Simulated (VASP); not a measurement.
# Where the states of AlAu₂ lie

AlAu₂ (space group Pnma, No. 62); a = 6.820 Å, b = 3.242 Å and c = 8.939 Å. Calculated in VASP with the r²SCAN functional (a plane-wave cutoff of 450 eV and 7 × 14 × 6 k-points). The cell is a computed one from the Materials Project. Zero is the Fermi level.

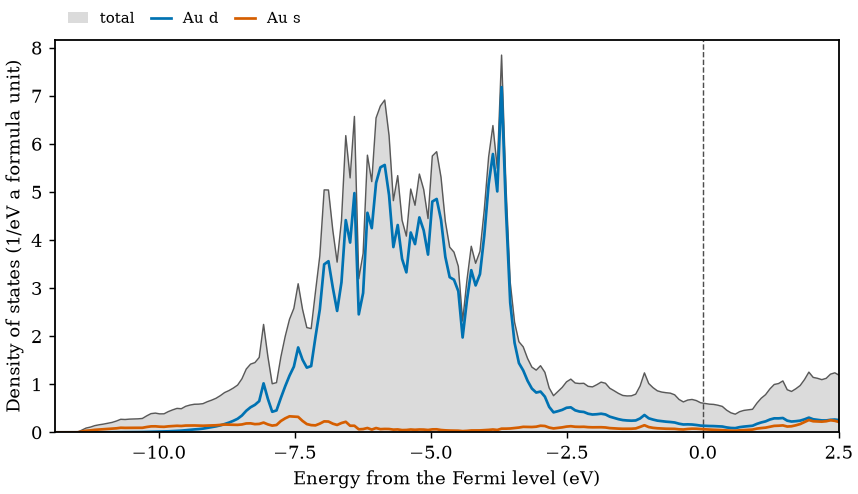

At the Fermi level there are 0.61 states per eV and formula unit. The filled states reach without a break from zero down to about −11.4 eV and hold 25 electrons a formula unit; taken together they are mostly Au d (about 70 %). Of the uppermost eV alone Au d makes up only about 25 %. Shares are parts of the total, and like the curves by orbital they count only what lies inside spheres round the atoms. The run leaves out spin–orbit coupling, which for Au splits and shifts bands noticeably. The structure is taken as given: this run doesn't tell whether it is the form that the compound takes at room conditions.

The run (VASP, SCF and DOS, r2SCAN, AlAu2, 12 atoms, k-mesh 7×14×6, cutoff 450 eV) took 31 min on 2 MPI ranks of Intel Xeon Platinum 8259CL at 2.50GHz (Skylake/Cascade Lake), shared host.
